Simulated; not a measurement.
# How the lattice of Bi₂Pd takes up heat

Froodite (Bi₂Pd) in the monoclinic space group C2/m; a = 12.685 Å, b = 4.248 Å, c = 5.668 Å and β = 102.9°. The phonons behind the curve were computed with PBEsol by linear response on a 4 × 4 × 2 mesh of wavevectors (a plane-wave cutoff of 420 eV and 12 × 12 × 6 k-points), at the computed lattice constants.

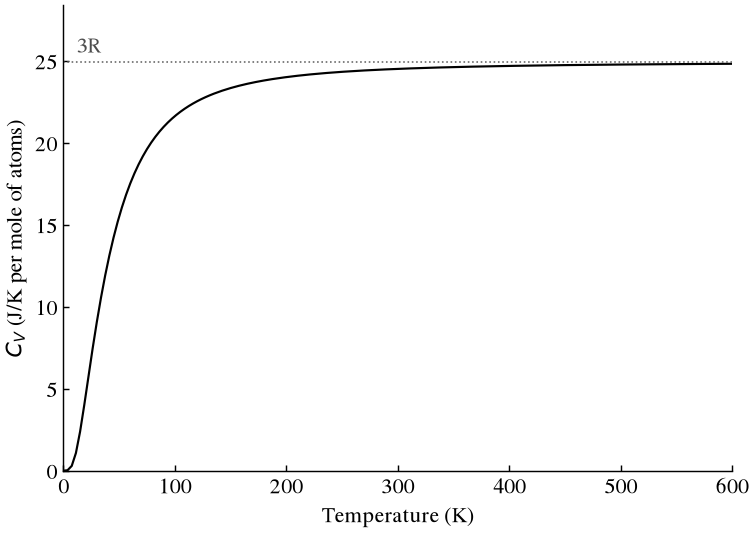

At 300 K the heat capacity is 24.5 J/K per mole of atoms, 98 % of the classical 3R = 24.9. It passes half of the classical value at 39 K. The highest phonon frequency is 171 cm⁻¹, which corresponds to 246 K: far below that temperature the stiffest modes are hardly excited. The calculation is harmonic and at constant volume, so a measured heat capacity at constant pressure lies somewhat higher at high temperature.

Measured cost: 63 s on 1 × NVIDIA GB200 with 16 threads of Arm Neoverse V2, shared host (DFPT phonons, PBEsol, Bi2Pd, 6 atoms, k-mesh 12×12×6, cutoff 420 eV, q-mesh 4×4×2).
